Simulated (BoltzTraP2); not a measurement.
# ZnS: Seebeck coefficient across the gap

ZnS, cubic, space group F4̄3m (No. 216), with a = 5.404 Å. Bands from the unnamed code with PBEsol, interpolated and summed by BoltzTraP2 with a constant relaxation time.

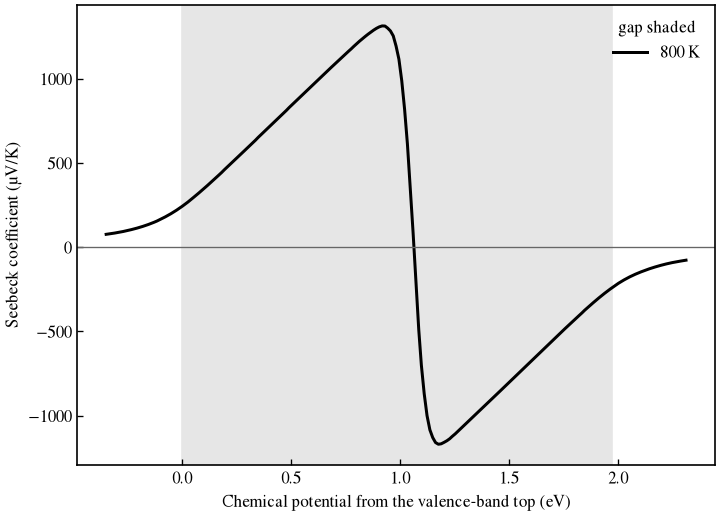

At 800 K S reaches 1314 µV/K on the hole side of the gap and −1169 µV/K on the electron side. It passes through zero at 1.06 eV, where the parts of holes and electrons cancel, close to the middle of the gap. The rule of Goldsmid and Sharp, E_g ≈ 2e|S|T at the largest |S|, gives 2.10 eV; the gap of these bands is 1.97 eV. PBEsol tends to make gaps too small, and the peaks with them.

Values given without a source come from calculations.

Wall times in the study that this comes from, which may hold more runs than are used here (PBEsol, ZnS, 2 atoms), all on 4 threads of Arm Neoverse V1, shared host:

| program | run | k-mesh | cutoff | dense mesh | wall time |
| --- | --- | --- | --- | --- | --- |
| unnamed code | SCF | 10×10×10 | 420 eV | – | 1.1 s |
| unnamed code | SCF, dense-mesh levels and bands, from a saved state | 10×10×10 | 420 eV | 22×22×22 | 4.8 s |
| BoltzTraP2 | BoltzTraP2 interpolation and integration | – | – | 22×22×22 | 5.7 s |
